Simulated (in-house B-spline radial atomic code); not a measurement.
# U⁵⁺: binding energies from hole states

Aim: the cost of two holes at once in U⁵⁺, against the sum of the two single holes.

Program: in-house B-spline radial atomic code version 1. Level of theory: Dirac-Hartree-Fock, average of configuration, Fermi nucleus, basis-set limit. These are calculated values, not measurements, unless marked.

## Step 1: Starting point

| Property | Result |
| --- | --- |
| element | uranium (Z = 92) |
| charge | +5 |
| electrons | 87 |
| configuration | [Rn] 5f1 |
| Hamiltonian | Dirac-Coulomb |
| nucleus | Fermi, rms radius 5.857 fm |

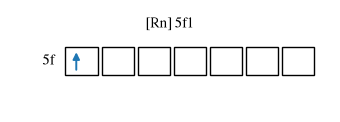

The shells outside the core, filled by Hund's rule for the drawing.

The boxes draw the filling by Hund's rule, which heavy ions in jj coupling don't follow; these runs average over all states of the configuration.

Input settings:

```ini
Z = 92
electrons = 87.0
configuration = [Rn] 5f1
hamiltonian = dirac
method = hf
spin_polarised = False
nucleus = fermi
rms_radius = 5.8571
mass_number = 238
atomic_mass = 238.050786936
speed_of_light = 137.035999084
```

From the earlier run of the reference: total energy -28048.250180 hartree. Levels, eight at most:

| orbital | occupation | energy (eV) | <r> (bohr) |
| --- | --- | --- | --- |
| 5p3/2 | 4 | -276.00 | 0.7711 |
| 5d3/2 | 4 | -173.13 | 0.8617 |
| 5d5/2 | 6 | -164.58 | 0.8882 |
| 6s1/2 | 2 | -109.32 | 1.441 |
| 6p1/2 | 2 | -86.096 | 1.562 |
| 6p3/2 | 4 | -74.665 | 1.732 |
| 5f5/2 | 0.428571 | -62.501 | 1.240 |
| 5f7/2 | 0.571429 | -61.584 | 1.260 |

Single holes known from earlier runs (ΔSCF): 1s 116393.5 eV, 2p3/2 17291.3 eV, 3s 5646.13 eV, 3p1/2 5277.01 eV, 3d5/2 3626.47 eV, 4p1/2 1354.11 eV, 5p1/2 327.27 eV, 5p3/2 272.25 eV, 6p1/2 85.415 eV.

## Step 2: The 2p3/2 and 5p3/2 holes

In configurations, a minus sign after the shell means j = l − 1/2 and a plus sign j = l + 1/2; the count of electrons follows.

Settings: those of step 1 with these lines changed.

```diff
@@ -1,4 +1,4 @@
 Z = 92
-electrons = 87.0
-configuration = [Rn] 5f1
+electrons = 85.0
+configuration = 1s2 2s2 2p-2 2p+3 3s2 3p6 3d10 4s2 4p6 4d10 4f14 5s2 5p-2 5p+3 5d10 5f1 6s2 6p6
 hamiltonian = dirac
```

The program writes no log. Results of the run, from its result record (rounded, main fields):

```text
{
  "status": "converged",
  "iterations": 13,
  "energy [hartree]": {"total": -27401.7562214, "kinetic": 33623.5909998, "nuclear": -70480.9899819, "coulomb": 9894.21501979, "exact_exchange": -438.572259124},
  "breit [hartree]": {"gaunt": 39.4772, "retardation": -4.028104, "frequency_dependence": -0.7974444},
  "qed [hartree]": {"self_energy": 33.68947, "uehling": -8.456005, "wichmann_kroll": 0.4502734},
  "total_with_corrections [hartree]": -27341.3833131,
  "orbitals [hartree, bohr; first row names the columns]": [
    ["name", "occ", "eps", "<r>"],
    ["1s1/2", 2.0, -4298.6079, 0.013653],
    ["2s1/2", 2.0, -819.4314, 0.056356],
    ["2p1/2", 2.0, -792.03945, 0.045638],
    ["2p3/2", 3.0, -649.33141, 0.056617],
    ["3s1/2", 2.0, -214.56739, 0.14605],
    ["3p1/2", 2.0, -201.56172, 0.13708],
    ["3p3/2", 4.0, -167.9699, 0.15508],
    ["3d3/2", 4.0, -147.45937, 0.13353],
    ["3d5/2", 6.0, -140.4346, 0.13903],
    ["4s1/2", 2.0, -59.645305, 0.31669],
    ["4p1/2", 2.0, -53.610829, 0.31453],
    ["4p3/2", 4.0, -44.664765, 0.34962],
    ["4d3/2", 4.0, -34.947255, 0.34445],
    ["4d5/2", 6.0, -33.225102, 0.35516],
    ["4f5/2", 6.0, -20.129295, 0.34289],
    ["4f7/2", 8.0, -19.679988, 0.34808],
    ["5s1/2", 2.0, -16.677527, 0.65678],
    ["5p1/2", 2.0, -14.244533, 0.68049],
    ["5p3/2", 3.0, -12.849369, 0.75515],
    ["5d3/2", 4.0, -8.1910516, 0.8261],
    ["5d5/2", 6.0, -7.7878057, 0.85219],
    ["5f5/2", 0.42857, -3.8130709, 1.0918],
    ["5f7/2", 0.57143, -3.7524132, 1.1092],
    ["6s1/2", 2.0, -5.3487645, 1.3606],
    ["6p1/2", 2.0, -4.4247855, 1.4543],
    ["6p3/2", 4.0, -3.9108707, 1.5945]
  ],
  "sum_r [bohr^k]": {"-1": 766.247, "1": 40.43476, "2": 38.28971},
  "energy_minus_base [hartree]": 646.493959,
  "energy_minus_base_with_corrections [hartree]": 644.348031
}
```

It took 1.6 s on 1 thread, shared host.

energy_minus_base is the energy less that of the reference run.

## Step 3: The 3p1/2 and 5p1/2 holes

Input settings:

```ini
Z = 92
electrons = 85.0
configuration = 1s2 2s2 2p6 3s2 3p-1 3p+4 3d10 4s2 4p6 4d10 4f14 5s2 5p-1 5p+4 5d10 5f1 6s2 6p6
hamiltonian = dirac
method = hf
spin_polarised = False
nucleus = fermi
rms_radius = 5.8571
mass_number = 238
atomic_mass = 238.050786936
speed_of_light = 137.035999084
```

Main fields:

```text
{
  "status": "converged",
  "iterations": 13,
  "energy [hartree]": {"total": -27841.2110178, "kinetic": 33965.1451054, "nuclear": -71343.4535683, "coulomb": 9986.32360906, "exact_exchange": -449.226164009},
  "breit [hartree]": {"gaunt": 41.20381, "retardation": -4.350842, "frequency_dependence": -1.021896},
  "qed [hartree]": {"self_energy": 33.82441, "uehling": -8.423402, "wichmann_kroll": 0.4484802},
  "total_with_corrections [hartree]": -27779.49339,
  "orbitals [hartree, bohr; first row names the columns]": [
    ["name", "occ", "eps", "<r>"],
    ["1s1/2", 2.0, -4289.2371, 0.013656],
    ["2s1/2", 2.0, -814.61769, 0.056484],
    ["2p1/2", 2.0, -784.75283, 0.045843],
    ["2p3/2", 4.0, -644.10681, 0.055965],
    ["3s1/2", 2.0, -213.02568, 0.14665],
    ["3p1/2", 1.0, -199.12266, 0.13962],
    ["3p3/2", 4.0, -166.97389, 0.15592],
    ["3d3/2", 4.0, -145.65479, 0.13451],
    ["3d5/2", 6.0, -139.42069, 0.13986],
    ["4s1/2", 2.0, -59.520185, 0.31748],
    ["4p1/2", 2.0, -53.287858, 0.31607],
    ["4p3/2", 4.0, -44.603959, 0.34998],
    ["4d3/2", 4.0, -34.802035, 0.34578],
    ["4d5/2", 6.0, -33.182795, 0.35626],
    ["4f5/2", 6.0, -20.240198, 0.34317],
    ["4f7/2", 8.0, -19.852686, 0.34797],
    ["5s1/2", 2.0, -16.670288, 0.65814],
    ["5p1/2", 1.0, -15.501139, 0.68513],
    ["5p3/2", 4.0, -12.070584, 0.75138],
    ["5d3/2", 4.0, -8.1071884, 0.83038],
    ["5d5/2", 6.0, -7.8554842, 0.85079],
    ["5f5/2", 0.42857, -3.8231529, 1.0901],
    ["5f7/2", 0.57143, -3.8002494, 1.099],
    ["6s1/2", 2.0, -5.3497603, 1.3604],
    ["6p1/2", 2.0, -4.401673, 1.4559],
    ["6p3/2", 4.0, -3.915014, 1.5985]
  ],
  "sum_r [bohr^k]": {"-1": 775.6211, "1": 40.47514, "2": 38.43119},
  "energy_minus_base [hartree]": 207.039163,
  "energy_minus_base_with_corrections [hartree]": 206.237954
}
```

It took 1.6 s on 1 thread, shared host.

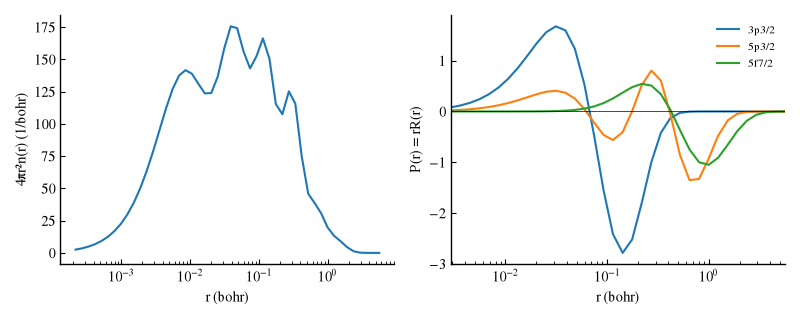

Radial density (left) and the radial functions of 3p3/2, 5p3/2, 5f7/2 (right).

Clear maxima of the radial density (full grid of the record): 0.0086, 0.039, 0.11, 0.27 bohr.

X-ray form factor of the spherical density:

| sinθ/λ (1/Å) | f (electrons) |
| --- | --- |
| 0 | 85.000 |
| 0.1 | 82.306 |
| 0.2 | 75.627 |
| 0.3 | 67.767 |
| 0.4 | 60.654 |
| 0.6 | 49.749 |
| 0.8 | 41.505 |
| 1 | 35.027 |
| 1.4 | 25.742 |
| 1.8 | 19.490 |
| 2.5 | 14.022 |
| 4 | 8.823 |
| 6 | 5.121 |

## Step 4: The 3s and 4p1/2 holes

Input settings:

```ini
Z = 92
electrons = 85.0
configuration = 1s2 2s2 2p6 3s1 3p6 3d10 4s2 4p-1 4p+4 4d10 4f14 5s2 5p6 5d10 5f1 6s2 6p6
hamiltonian = dirac
method = hf
spin_polarised = False
nucleus = fermi
rms_radius = 5.8571
mass_number = 238
atomic_mass = 238.050786936
speed_of_light = 137.035999084
```

Main fields:

```text
{
  "status": "converged",
  "iterations": 10,
  "energy [hartree]": {"total": -27788.9652521, "kinetic": 33885.5542934, "nuclear": -71173.636153, "coulomb": 9944.15278534, "exact_exchange": -445.036177866},
  "breit [hartree]": {"gaunt": 41.38279, "retardation": -4.368187, "frequency_dependence": -1.019703},
  "qed [hartree]": {"self_energy": 33.38694, "uehling": -8.314758, "wichmann_kroll": 0.4432393},
  "total_with_corrections [hartree]": -27727.4185831,
  "orbitals [hartree, bohr; first row names the columns]": [
    ["name", "occ", "eps", "<r>"],
    ["1s1/2", 2.0, -4289.7142, 0.013657],
    ["2s1/2", 2.0, -815.08715, 0.056531],
    ["2p1/2", 2.0, -785.75137, 0.045804],
    ["2p3/2", 4.0, -644.77355, 0.05597],
    ["3s1/2", 1.0, -214.46439, 0.14702],
    ["3p1/2", 2.0, -200.36021, 0.13794],
    ["3p3/2", 4.0, -167.42263, 0.15596],
    ["3d3/2", 4.0, -146.7757, 0.1345],
    ["3d5/2", 6.0, -140.1243, 0.13986],
    ["4s1/2", 2.0, -59.836156, 0.31673],
    ["4p1/2", 1.0, -54.131236, 0.31612],
    ["4p3/2", 4.0, -45.079095, 0.34897],
    ["4d3/2", 4.0, -35.173878, 0.34465],
    ["4d5/2", 6.0, -33.716151, 0.35453],
    ["4f5/2", 6.0, -20.818636, 0.34002],
    ["4f7/2", 8.0, -20.443673, 0.34487],
    ["5s1/2", 2.0, -16.925602, 0.65441],
    ["5p1/2", 2.0, -14.378505, 0.67699],
    ["5p3/2", 4.0, -12.206572, 0.74612],
    ["5d3/2", 4.0, -8.2800819, 0.82028],
    ["5d5/2", 6.0, -7.9377394, 0.84352],
    ["5f5/2", 0.42857, -3.884881, 1.0718],
    ["5f7/2", 0.57143, -3.8365003, 1.0859],
    ["6s1/2", 2.0, -5.3681374, 1.3557],
    ["6p1/2", 2.0, -4.4304176, 1.4514],
    ["6p3/2", 4.0, -3.9289605, 1.5929]
  ],
  "sum_r [bohr^k]": {"-1": 773.773, "1": 40.58501, "2": 38.36771},
  "energy_minus_base [hartree]": 259.284928,
  "energy_minus_base_with_corrections [hartree]": 258.312761
}
```

Run time: 1.4 s. Hardware: 1 thread, shared host.

## Step 5: The 3s and 6p1/2 holes

Input settings:

```ini
Z = 92
electrons = 85.0
configuration = 1s2 2s2 2p6 3s1 3p6 3d10 4s2 4p6 4d10 4f14 5s2 5p6 5d10 5f1 6s2 6p-1 6p+4
hamiltonian = dirac
method = hf
spin_polarised = False
nucleus = fermi
rms_radius = 5.8571
mass_number = 238
atomic_mass = 238.050786936
speed_of_light = 137.035999084
```

Main fields:

```text
{
  "status": "converged",
  "iterations": 10,
  "energy [hartree]": {"total": -27836.9961173, "kinetic": 33958.9598354, "nuclear": -71375.5006198, "coulomb": 10029.8236051, "exact_exchange": -450.278937969},
  "breit [hartree]": {"gaunt": 41.55828, "retardation": -4.385922, "frequency_dependence": -1.01474},
  "qed [hartree]": {"self_energy": 33.39848, "uehling": -8.318635, "wichmann_kroll": 0.4435055},
  "total_with_corrections [hartree]": -27775.2788625,
  "orbitals [hartree, bohr; first row names the columns]": [
    ["name", "occ", "eps", "<r>"],
    ["1s1/2", 2.0, -4287.6727, 0.013658],
    ["2s1/2", 2.0, -813.41049, 0.056539],
    ["2p1/2", 2.0, -784.09105, 0.045806],
    ["2p3/2", 4.0, -643.08488, 0.05598],
    ["3s1/2", 1.0, -213.04266, 0.14709],
    ["3p1/2", 2.0, -199.01901, 0.13786],
    ["3p3/2", 4.0, -165.99976, 0.15606],
    ["3d3/2", 4.0, -145.3425, 0.13459],
    ["3d5/2", 6.0, -138.67059, 0.13995],
    ["4s1/2", 2.0, -58.958322, 0.31754],
    ["4p1/2", 2.0, -52.931032, 0.31589],
    ["4p3/2", 4.0, -44.102288, 0.35036],
    ["4d3/2", 4.0, -34.346272, 0.34625],
    ["4d5/2", 6.0, -32.698555, 0.35674],
    ["4f5/2", 6.0, -19.812834, 0.3436],
    ["4f7/2", 8.0, -19.37552, 0.34877],
    ["5s1/2", 2.0, -16.407332, 0.66146],
    ["5p1/2", 2.0, -13.906153, 0.68701],
    ["5p3/2", 4.0, -11.783996, 0.75645],
    ["5d3/2", 4.0, -7.9207301, 0.83495],
    ["5d5/2", 6.0, -7.5922313, 0.86112],
    ["5f5/2", 0.42857, -3.6468616, 1.1183],
    ["5f7/2", 0.57143, -3.6147159, 1.1363],
    ["6s1/2", 2.0, -5.1824266, 1.3792],
    ["6p1/2", 1.0, -4.3449926, 1.4757],
    ["6p3/2", 4.0, -3.8267852, 1.6246]
  ],
  "sum_r [bohr^k]": {"-1": 775.9673, "1": 40.01677, "2": 37.44005},
  "energy_minus_base [hartree]": 211.254063,
  "energy_minus_base_with_corrections [hartree]": 210.452481
}
```

Wall time 1.4 s (1 thread, shared host).

## Step 6: The 1s and 3d5/2 holes

Input settings:

```ini
Z = 92
electrons = 85.0
configuration = 1s1 2s2 2p6 3s2 3p6 3d-4 3d+5 4s2 4p6 4d10 4f14 5s2 5p6 5d10 5f1 6s2 6p6
hamiltonian = dirac
method = hf
spin_polarised = False
nucleus = fermi
rms_radius = 5.8571
mass_number = 238
atomic_mass = 238.050786936
speed_of_light = 137.035999084
```

Main fields:

```text
{
  "status": "converged",
  "iterations": 10,
  "energy [hartree]": {"total": -23632.5118045, "kinetic": 28390.7026284, "nuclear": -61258.9029823, "coulomb": 9616.69948961, "exact_exchange": -381.010940127},
  "breit [hartree]": {"gaunt": 22.22873, "retardation": -2.953095, "frequency_dependence": -0.5513156},
  "qed [hartree]": {"self_energy": 21.35427, "uehling": -5.140296, "wichmann_kroll": 0.2736699},
  "total_with_corrections [hartree]": -23597.2662138,
  "orbitals [hartree, bohr; first row names the columns]": [
    ["name", "occ", "eps", "<r>"],
    ["1s1/2", 1.0, -4349.2485, 0.013634],
    ["2s1/2", 2.0, -830.1583, 0.056004],
    ["2p1/2", 2.0, -805.6725, 0.045188],
    ["2p3/2", 4.0, -659.04004, 0.055373],
    ["3s1/2", 2.0, -218.22367, 0.14511],
    ["3p1/2", 2.0, -205.96779, 0.13585],
    ["3p3/2", 4.0, -171.30093, 0.15402],
    ["3d3/2", 4.0, -150.55627, 0.13259],
    ["3d5/2", 5.0, -143.46303, 0.13877],
    ["4s1/2", 2.0, -60.968309, 0.31363],
    ["4p1/2", 2.0, -55.075904, 0.31067],
    ["4p3/2", 4.0, -45.808003, 0.34507],
    ["4d3/2", 4.0, -35.925577, 0.34006],
    ["4d5/2", 6.0, -34.132122, 0.35013],
    ["4f5/2", 6.0, -20.995284, 0.33629],
    ["4f7/2", 8.0, -20.464748, 0.34206],
    ["5s1/2", 2.0, -17.081155, 0.64945],
    ["5p1/2", 2.0, -14.586782, 0.67068],
    ["5p3/2", 4.0, -12.309939, 0.74047],
    ["5d3/2", 4.0, -8.3429538, 0.81392],
    ["5d5/2", 6.0, -7.9690239, 0.83868],
    ["5f5/2", 0.42857, -3.8607223, 1.0724],
    ["5f7/2", 0.57143, -3.8026498, 1.0893],
    ["6s1/2", 2.0, -5.3985452, 1.3481],
    ["6p1/2", 2.0, -4.4700692, 1.4394],
    ["6p3/2", 4.0, -3.9486444, 1.5843]
  ],
  "sum_r [bohr^k]": {"-1": 665.9486, "1": 40.5681, "2": 37.97135},
  "energy_minus_base [hartree]": 4415.73838,
  "energy_minus_base_with_corrections [hartree]": 4388.46513
}
```

Wall time 1.4 s (1 thread, shared host).

## Step 7: What the holes cost

| two holes | ΔSCF (eV) | less the two single holes (eV) |
| --- | --- | --- |
| 2p3/2 and 5p3/2 | 17592.0 | 28.47 |
| 3p1/2 and 5p1/2 | 5633.82 | 29.54 |
| 3s and 4p1/2 | 7055.50 | 55.26 |
| 3s and 6p1/2 | 5748.52 | 16.97 |
| 1s and 3d5/2 | 120158.4 | 138.34 |

What this shows: Two holes cost more than the sum of each, because the second electron leaves a more charged ion. The excess runs from 17.0 eV (3s and 6p1/2) to 138.3 eV (1s and 3d5/2); it tends to be largest where both holes are compact. Two partly filled shells share a symmetry and can mix in the average, which may lower the energy, in these hole states: 2p3/2 and 5p3/2; 3p1/2 and 5p1/2. Values are for the free ion, measured from the vacuum level.
